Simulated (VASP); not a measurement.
Cu16CO: single-point calculation (part 1 of 3)

The run: single-point calculation of Cu16CO (slab, 18 atoms in the cell). Method and program: Kohn-Sham DFT of a periodic cell, PBE with D3(BJ), VASP PAW PBE potentials, recommended, no spin polarisation (VASP 6.6.1).

The structure derives from an entry of the Crystallography Open Database.

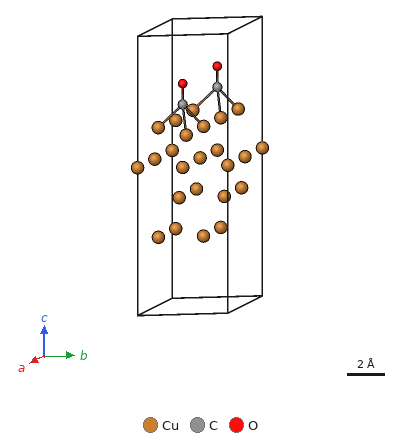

**Figure 1.** The input geometry (ball-and-stick view of the cell of the calculation, with the vacuum cut short, seen slightly off an axis). An atom can appear more than once, as a periodic image.

INCAR:
```
PREC     = Normal         # precision mode
ENCUT    = 450            # plane-wave cutoff, eV
EDIFF    = 1E-6           # SCF threshold, eV
ISMEAR   = 1              # smearing method
SIGMA    = 0.1            # smearing width, eV
LREAL    = Auto         
LASPH    = T              # aspherical terms in the spheres
NELM     = 80             # most SCF steps
ALGO     = Normal         # electronic algorithm
ISIF     = 2              # what is computed and relaxed
LWAVE    = F              # write WAVECAR
LCHARG   = F              # write CHGCAR
LDIPOL   = T            
IDIPOL   = 3            
DIPOL    = 0.5 0.5 0.462
GGA      = PE             # functional
IVDW     = 12             # dispersion correction
LVHAR    = T            
LVACPOTAV= T            
ICORELEVEL= 1            
KPAR     = 4
```

KPOINTS:
```
Automatic mesh
0
Gamma
  6 6 1
```

POSCAR:
```
Cu16CO                                  
1.0
    5.0471613300      0.0000000000      0.0000000000
   -2.5235806600      4.3709699300      0.0000000000
    0.0000000000      0.0000000000     26.3314849500
  Cu              C               O             
    16     1     1
Selective dynamics
Direct
     0.3333333300000021    0.1666666699999979    0.3228074700000008   F   F   F
     0.3333333300000021    0.6666666699999979    0.3228074700000008   F   F   F
     0.8333333300000021    0.1666666699999979    0.3228074700000008   F   F   F
     0.8333333300000021    0.6666666699999979    0.3228074700000008   F   F   F
     0.6666666699999979    0.3333333300000021    0.4010596099999972   F   F   F
     0.6666666699999979    0.8333333300000021    0.4010596099999972   F   F   F
     0.1666666699999979    0.3333333300000021    0.4010596099999972   F   F   F
     0.1666666699999979    0.8333333300000021    0.4010596099999972   F   F   F
     0.0000000000000000    0.5000000000000000    0.4775926501662426   T   T   T
     0.9983328307030591    0.9991664153515297    0.4795456471444270   T   T   T
     0.5008335846484703    0.5016671692969409    0.4795456471444270   T   T   T
     0.5008335846484703    0.9991664153515297    0.4795456471444270   T   T   T
     0.3349827544829804    0.6674913822414873    0.5588396137159310   T   T   T
     0.3333333300000021    0.1666666699999979    0.5557580760606906   T   T   T
     0.8325086177585127    0.6674913822414873    0.5588396137159310   T   T   T
     0.8325086177585127    0.1650172455170196    0.5588396137159310   T   T   T
     0.0000000000000000    0.5000000000000000    0.6132686877515892   T   T   T
     0.0000000000000000    0.5000000000000000    0.6580522029019233   T   T   T
```

Command:
```bash
cat potpaw_PBE.64/Cu/POTCAR potpaw_PBE.64/C/POTCAR potpaw_PBE.64/O/POTCAR > POTCAR
mpirun -np 4 vasp_std > vasp.out
```

OSZICAR:
```
N       E                     dE             d eps       ncg     rms          rms(c)
DAV:   1     0.177607857259E+04    0.17761E+04   -0.73522E+04  1554   0.185E+03
DAV:   2     0.200771052598E+03   -0.15753E+04   -0.15231E+04  1554   0.437E+02
DAV:   3    -0.525786724016E+02   -0.25335E+03   -0.23751E+03  1969   0.218E+02
DAV:   4    -0.859978530769E+02   -0.33419E+02   -0.31025E+02  2388   0.807E+01
DAV:   5    -0.879638360597E+02   -0.19660E+01   -0.19029E+01  2348   0.213E+01    0.344E+01
DAV:   6    -0.849110247034E+02    0.30528E+01   -0.20309E+02  1830   0.162E+02    0.226E+01
DAV:   7    -0.743726268632E+02    0.10538E+02   -0.74678E+01  2060   0.166E+02    0.135E+01
DAV:   8    -0.718812004762E+02    0.24914E+01   -0.51441E+01  2380   0.108E+02    0.633E+00
DAV:   9    -0.712891247669E+02    0.59208E+00   -0.11633E+01  2270   0.512E+01    0.269E+00
DAV:  10    -0.715124661639E+02   -0.22334E+00   -0.44916E+00  2357   0.369E+01    0.363E+00
DAV:  11    -0.715361500858E+02   -0.23684E-01   -0.21384E+00  1796   0.261E+01    0.240E+00
DAV:  12    -0.714668293113E+02    0.69321E-01   -0.42938E-01  2237   0.958E+00    0.103E+00
DAV:  13    -0.714607082622E+02    0.61210E-02   -0.19500E-01  1908   0.711E+00    0.558E-01
DAV:  14    -0.714640215297E+02   -0.33133E-02   -0.97832E-02  1829   0.426E+00    0.362E-01
DAV:  15    -0.714646688477E+02   -0.64732E-03   -0.37049E-02  1861   0.231E+00    0.366E-01
DAV:  16    -0.714614149946E+02    0.32539E-02   -0.14195E-02  1900   0.154E+00    0.136E-01
DAV:  17    -0.714615422765E+02   -0.12728E-03   -0.53616E-03  2108   0.947E-01    0.136E-01
DAV:  18    -0.714611955341E+02    0.34674E-03   -0.17891E-03  1909   0.698E-01    0.597E-02
DAV:  19    -0.714612388200E+02   -0.43286E-04   -0.11825E-03  1885   0.532E-01    0.600E-02
DAV:  20    -0.714612392394E+02   -0.41938E-06   -0.42855E-04  1887   0.320E-01    0.380E-02
DAV:  21    -0.714613107334E+02   -0.71494E-04   -0.17508E-04  1842   0.222E-01    0.221E-02
DAV:  22    -0.714614338433E+02   -0.12311E-03   -0.58036E-05  2021   0.869E-02    0.962E-03
DAV:  23    -0.714614954163E+02   -0.61573E-04   -0.19809E-05  1797   0.743E-02    0.872E-03
DAV:  24    -0.714615914942E+02   -0.96078E-04   -0.20924E-05  1803   0.680E-02    0.103E-02
DAV:  25    -0.714616700769E+02   -0.78583E-04   -0.76928E-06  1638   0.392E-02    0.652E-03
DAV:  26    -0.714617036017E+02   -0.33525E-04   -0.28336E-06  1212   0.221E-02    0.493E-03
DAV:  27    -0.714617326627E+02   -0.29061E-04   -0.33265E-06  1320   0.192E-02    0.397E-03
DAV:  28    -0.714617448147E+02   -0.12152E-04   -0.10418E-06  1125   0.116E-02    0.240E-03
DAV:  29    -0.714617544286E+02   -0.96139E-05   -0.62663E-07  1033   0.729E-03    0.123E-03
DAV:  30    -0.714617573108E+02   -0.28822E-05   -0.69324E-07  1077   0.497E-03    0.107E-03
DAV:  31    -0.714617590012E+02   -0.16904E-05   -0.26872E-07   978   0.649E-03    0.675E-04
DAV:  32    -0.714617593173E+02   -0.31608E-06   -0.11270E-07  1021   0.306E-03
   1 F= -.78874587E+02 E0= -.78877242E+02  d E =0.796471E-02
```

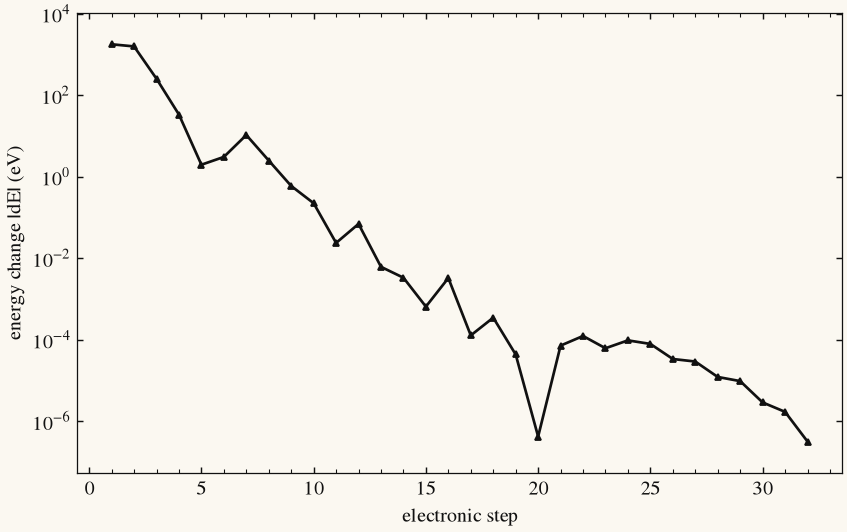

**Figure 2.** Convergence of the self-consistent field: energy change |dE| against the electronic step. It takes 32 electronic steps. The density is held fixed in the first few steps, and dE rises again when its update begins.

Parts of OUTCAR:
```
PREC = Normal
   ENCUT = 450
   EDIFF = 1E-6
   ISMEAR = 1
   LREAL = Auto
   LASPH = T
   NELM = 80
   ISIF = 2
   GGA = PE
   IVDW = 12
 IVDW          = 12
 VDW_S6        =  1.00000000  s6, scaling of the dipole-dipole dispersion
 VDW_S8        =  0.78750002  s8, scaling of the dipole-quadrupole dispersion
 VDW_A1        =  0.42890000  a1, scaling of the critical radii
 VDW_A2        =  4.44070005  a2, offset of the critical radii
 VDW_RADIUS    = 50.20216178  two-body interaction cutoff (in Angstroms)
 VDW_CNRADIUS  = 21.16708996  CN, coordination number cutoff (in Angstroms)

 ion  position               nearest neighbor table
   1  0.333  0.167  0.323-   2 2.52   2 2.52   3 2.52   3 2.52   4 2.52   4 2.52   7 2.52   8 2.52
                             5 2.52
   2  0.333  0.667  0.323-   1 2.52   1 2.52   4 2.52   4 2.52   3 2.52   3 2.52   8 2.52   7 2.52
                             6 2.52
   3  0.833  0.167  0.323-   4 2.52   4 2.52   1 2.52   1 2.52   2 2.52   2 2.52   5 2.52   6 2.52
                             7 2.52
   4  0.833  0.667  0.323-   3 2.52   3 2.52   2 2.52   2 2.52   1 2.52   1 2.52   6 2.52   5 2.52
                             8 2.52
   5  0.667  0.333  0.401-   9 2.49   6 2.52   6 2.52   7 2.52   7 2.52   8 2.52   8 2.52   3 2.52
                             4 2.52   1 2.52  12 2.53  11 2.53
   6  0.667  0.833  0.401-   5 2.52   5 2.52   8 2.52   8 2.52   7 2.52   7 2.52   4 2.52   3 2.52
                             2 2.52  11 2.52  10 2.52  12 2.52
   7  0.167  0.333  0.401-   9 2.49   8 2.52   8 2.52   5 2.52   5 2.52   6 2.52   6 2.52   1 2.52
                             2 2.52   3 2.52  10 2.53  11 2.53
   8  0.167  0.833  0.401-   9 2.49   7 2.52   7 2.52   6 2.52   6 2.52   5 2.52   5 2.52   2 2.52
                             1 2.52   4 2.52  12 2.53  10 2.53
   9  0.000  0.500  0.478-   8 2.49   5 2.49   7 2.49  10 2.52  10 2.52  11 2.52  11 2.52  12 2.52
                            12 2.52  16 2.59  13 2.59  15 2.59
  10  0.998  0.999  0.480-  14 2.48  12 2.51  11 2.51   9 2.52   9 2.52   6 2.52   7 2.53   8 2.53
                            12 2.54  11 2.54  15 2.54  16 2.54
  11  0.501  0.502  0.480-  14 2.48  12 2.51  10 2.51   9 2.52   9 2.52   6 2.52   7 2.53   5 2.53
                            12 2.54  10 2.54  15 2.54  13 2.54
  12  0.501  0.999  0.480-  14 2.48  11 2.51  10 2.51   9 2.52   9 2.52   6 2.52   5 2.53   8 2.53
                            11 2.54  10 2.54  13 2.54  16 2.54
  13  0.335  0.667  0.559-  17 2.05  15 2.51  16 2.51  14 2.52  14 2.52  15 2.54  16 2.54  12 2.54
                            11 2.54   9 2.59
  14  0.333  0.167  0.556-  11 2.48  10 2.48  12 2.48  13 2.52  13 2.52  16 2.52  16 2.52  15 2.52
                            15 2.52
  15  0.833  0.667  0.559-  17 2.05  16 2.51  13 2.51  14 2.52  14 2.52  16 2.54  13 2.54  10 2.54
                            11 2.54   9 2.59
  16  0.833  0.165  0.559-  17 2.05  15 2.51  13 2.51  14 2.52  14 2.52  15 2.54  13 2.54  12 2.54
                            10 2.54   9 2.59
  17  0.000  0.500  0.613-  18 1.18  16 2.05  13 2.05  15 2.05
  18  0.000  0.500  0.658-  17 1.18

  LATTYP: Found a hexagonal cell.
 ALAT       =     5.0471613300
 C/A-ratio  =     5.2170880280

  Lattice vectors:

 A1 = (   5.0471613300,   0.0000000000,   0.0000000000)
 A2 = (  -2.5235806600,   4.3709699300,   0.0000000000)
 A3 = (   0.0000000000,   0.0000000000,  26.3314849500)

Analysis of symmetry for initial positions (statically):
=====================================================================
 Subroutine PRICEL returns:
 Original cell was already a primitive cell.

 Routine SETGRP: Setting up the symmetry group for a
 hexagonal supercell.

 Subroutine GETGRP returns: Found  6 space group operations
 (whereof  2 operations were pure point group operations)
 out of a pool of 24 trial point group operations.

The static configuration has the point symmetry C_1h.
 The point group associated with its full space group is C_3v.

Analysis of symmetry for dynamics (positions and initial velocities):
=====================================================================
 Subroutine PRICEL returns:
 Original cell was already a primitive cell.

 Routine SETGRP: Setting up the symmetry group for a
 hexagonal supercell.

 Subroutine GETGRP returns: Found  6 space group operations
 (whereof  2 operations were pure point group operations)
 out of a pool of 24 trial point group operations.

The dynamic configuration has the point symmetry C_1h.
 The point group associated with its full space group is C_3v.

Analysis of constrained symmetry for selective dynamics:
=====================================================================
 Subroutine PRICEL returns:
 Original cell was already a primitive cell.

 Routine SETGRP: Setting up the symmetry group for a
 hexagonal supercell.

 Subroutine GETGRP returns: Found  6 space group operations
 (whereof  2 operations were pure point group operations)
 out of a pool of 24 trial point group operations.

The constrained configuration has the point symmetry C_1h.
 The point group associated with its full space group is C_3v.

 Subroutine INISYM returns: Found  6 space group operations
 (whereof  2 operations are pure point group operations),
 and found     1 'primitive' translations

----------------------------------------------------------------------------------------

                                     Primitive cell

  volume of cell :     580.8986

  direct lattice vectors                    reciprocal lattice vectors
     5.047161330  0.000000000  0.000000000     0.198131174  0.114391086  0.000000000
    -2.523580660  4.370969930  0.000000000     0.000000000  0.228782173  0.000000000
     0.000000000  0.000000000 26.331484950     0.000000000  0.000000000  0.037977349

  length of vectors
     5.047161330  5.047161329 26.331484950     0.228782173  0.228782173  0.037977349

  position of ions in fractional coordinates (direct lattice)
     0.333333330  0.166666670  0.322807470
     0.333333330  0.666666670  0.322807470
     0.833333330  0.166666670  0.322807470
     0.833333330  0.666666670  0.322807470
     0.666666670  0.333333330  0.401059610
     0.666666670  0.833333330  0.401059610
     0.166666670  0.333333330  0.401059610
     0.166666670  0.833333330  0.401059610
     0.000000000  0.500000000  0.477592650
     0.998332831  0.999166415  0.479545647
     0.500833585  0.501667169  0.479545647
     0.500833585  0.999166415  0.479545647
     0.334982754  0.667491382  0.558839614
     0.333333330  0.166666670  0.555758076
     0.832508618  0.667491382  0.558839614
     0.832508618  0.165017246  0.558839614
     0.000000000  0.500000000  0.613268688
     0.000000000  0.500000000  0.658052203

  ion indices of the primitive-cell ions
   primitive index   ion index
                 1           1
                 2           2
                 3           3
                 4           4
                 5           5
                 6           6
                 7           7
                 8           8
                 9           9
                10          10
                11          11
                12          12
                13          13
                14          14
                15          15
                16          16
                17          17
                18          18

----------------------------------------------------------------------------------------

 KPOINTS: Automatic mesh

Automatic generation of k-mesh.
 Grid dimensions read from file:
 generate k-points for:    6    6    1

 Generating k-lattice:

  Cartesian coordinates                     Fractional coordinates (reciprocal lattice)
     0.033021862  0.019065181  0.000000000     0.166666667  0.000000000  0.000000000
     0.000000000  0.038130362  0.000000000     0.000000000  0.166666667  0.000000000
     0.000000000  0.000000000  0.037977349     0.000000000  0.000000000  1.000000000

  Length of vectors
     0.038130362  0.038130362  0.037977349

  Shift w.r.t. Gamma in fractional coordinates (k-lattice)
     0.000000000  0.000000000  0.000000000

 Subroutine IBZKPT returns following result:
 ===========================================

 Found      7 irreducible k-points:

 Following reciprocal coordinates:
            Coordinates               Weight
  0.000000  0.000000  0.000000      1.000000
  0.166667  0.000000  0.000000      6.000000
  0.333333  0.000000  0.000000      6.000000
  0.500000 -0.000000  0.000000      3.000000
  0.166667  0.166667  0.000000      6.000000
  0.333333  0.166667  0.000000     12.000000
  0.333333  0.333333  0.000000      2.000000
   k-points           NKPTS =      7   k-points in BZ     NKDIM =      7   number of bands    NBANDS=    111
   number of dos      NEDOS =    301   number of ions     NIONS =     18
   total plane-waves  NPLWV = 109760
   dimension x,y,z NGX =    28 NGY =   28 NGZ =  140
   dimension x,y,z NGXF=    56 NGYF=   56 NGZF=  280
   ions per type =              16   1   1
   NGX,Y,Z   is equivalent  to a cutoff of   9.22,  9.22,  8.84 a.u.
   NGXF,Y,Z  is equivalent  to a cutoff of  18.45, 18.45, 17.68 a.u.
 SYSTEM =  unknown system
   PREC   = normal    normal or accurate (medium, high low for compatibility)
   ISTART =      0    job   : 0-new  1-cont  2-samecut
   ICHARG =      2    charge: 1-file 2-atom 10-const
   ISPIN  =      1    spin polarized calculation?
   LNONCOLLINEAR =      F non collinear calculations
   LSORBIT =      F    spin-orbit coupling
   LASPH  =      T    aspherical Exc in radial PAW
   ENCUT  =  450.0 eV  33.07 Ry    5.75 a.u.   8.73  8.73 45.54*2*pi/ulx,y,z
   NELM   =     80;   NELMIN=  2; NELMDL= -5     # of ELM steps
   EDIFF  = 0.1E-05   stopping-criterion for ELM
   LREAL  =      T    real-space projection
   EDIFFG = 0.1E-04   stopping-criterion for IOM
   NSW    =      0    number of steps for IOM
   IBRION =     -1    ionic relax: 0-MD 1-quasi-New 2-CG
   NFREE  =      0    steps in history (QN), initial steepest desc. (CG)
   ISIF   =      2    stress and relaxation
   ISYM   =      2    0-nonsym 1-usesym 2-fastsym
   POTIM  = 0.5000    time-step for ionic-motion
   TEBEG  =    0.0;   TEEND  =   0.0 temperature during run
   PSTRESS=    0.0 pullay stress
   NELECT =     186.0000    total number of electrons
   NUPDOWN=      -1.0000    fix difference up-down
   EMIN   =  10.00;   EMAX   =-10.00  energy-range for DOS
   EFERMI =   0.00;   METHOD = LEGACY
   ISMEAR =     1;   SIGMA  =   0.10  broadening in eV -4-tet -1-fermi 0-gaus
   EFERMI_NEDOS =   21; number of points for ismear=-14 and -15
   IALGO  =     38    algorithm
   IMIX   =      4    mixing-type and parameters
     AMIX     =   0.40;   BMIX     =  1.00
     AMIX_MAG =   1.60;   BMIX_MAG =  1.00
  volume/ion in A,a.u.               =      32.27       217.78
  Fermi-wavevector in a.u.,A,eV,Ry     =   1.119985  2.116466 17.066703  1.254367
  Thomas-Fermi vector in A             =   2.256629
   LORBIT       =      0    0 simple, 1 ext, 2 COOP (PROOUT), +10 PAW based schemes
   GGA     = PE    functional components
   LHFCALC =     F    Hartree Fock is set to
```

Timing: the PBE+D3(BJ) single point behind this (18 atoms in its input) took 2.7 min on 4 MPI ranks of AMD EPYC 9R45 (Zen 5). The host was shared, so the time is rough.
